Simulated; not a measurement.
The system is NaCaF3 (model structure), space group Pm-3m.

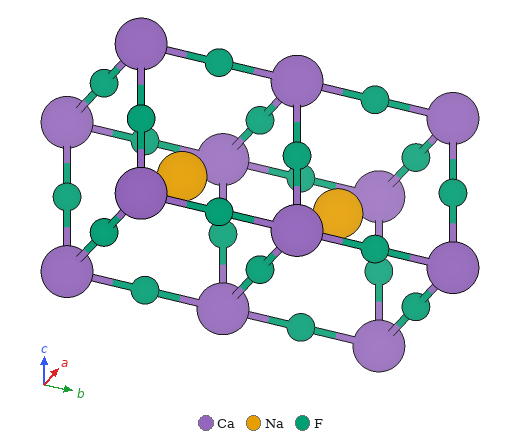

The structure (calcium purple, sodium orange, fluorine teal). 1×2×1 cells are drawn. Some periodic images of atoms are drawn too.

The structure is cubic, space group Pm-3m (No. 221). Conventional cell: a = 4.430 Å, b = 4.430 Å, c = 4.430 Å, α = 90.00°, β = 90.00°, γ = 90.00°. Ca has 6 F at 2.21 Å nearest. Na has 12 F at 3.13 Å nearest. Nearest to F lie 2 Ca at 2.21 Å. All K replaced by Na in the Pm-3m structure of KCaF3. Farther neighbours and most contacts between anions are not listed.

```
Ca Na F
1.0
     4.42994    0.00000    0.00000
     0.00000    4.42994    0.00000
     0.00000    0.00000    4.42994
Ca Na F
1 1 3
Cartesian
  0.0000 0.0000 0.0000
  2.2150 2.2150 2.2150
  2.2150 0.0000 0.0000
  0.0000 0.0000 2.2150
  0.0000 2.2150 0.0000
```

Level of theory: DFT, r2SCAN, plane-wave PAW, default files, scalar-relativistic, independent-particle optical response without local fields. Run with response mesh 6×6×6, line width 0.15 eV, cutoff 500 eV, fixed occupations, geometry relaxed. Excitons and phonon-assisted transitions are missing, and so are local fields; r2SCAN gaps are as a rule too small, which pulls the onset down and ε∞ up.

Question: Give the Im ε against photon energy at this level of theory.

Light drives vertical transitions, so the absorption sets in only above the least direct gap, 5.99 eV, apart from the broadening. The Im ε, any direction has its highest peak at 11.2 eV. It passes 3 % of its top at 6.05 eV.

The Im ε, any direction has structure finer than the step of the table below, so its rows give means over 2 eV, whole bins alone (the curve runs from 0 to 20 eV). Peaks (eV: height): 11.2: 2.77.

Table of Im ε, any direction by photon energy; means over each step:

```csv
photon energy (eV),"Im ε, any direction"
4,0
6,0.139
8,0.535
10,1.11
12,1.49
14,1.05
16,0.512
18,0.554
```

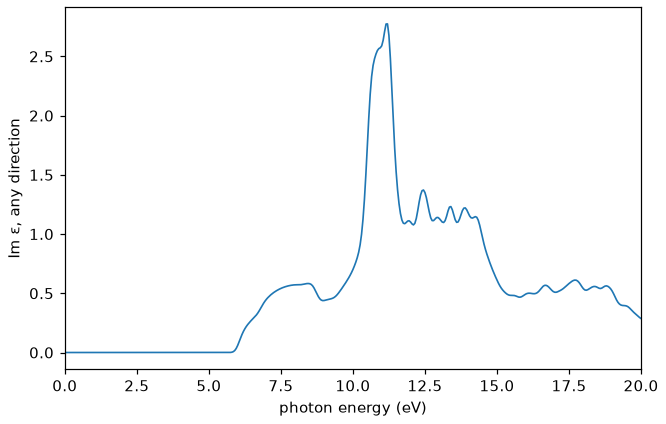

Im ε, any direction against photon energy.

Measured cost: 48 s on 2 threads of Arm Neoverse V1, shared host (SCF and optical response, r2SCAN, NaCaF3, 5 atoms, k-mesh 5×5×5, cutoff 500 eV, dense mesh 6×6×6).

[Logs are printed without paths, hosts, clocks, repeated set-up lines and the standing remarks that a program may print on its own settings, such as how far it seeks lower states.]

[Hosts, paths, dates, database ids (printed as entryN), source tags and the programs' standing remarks are cut or masked in the printed files.]
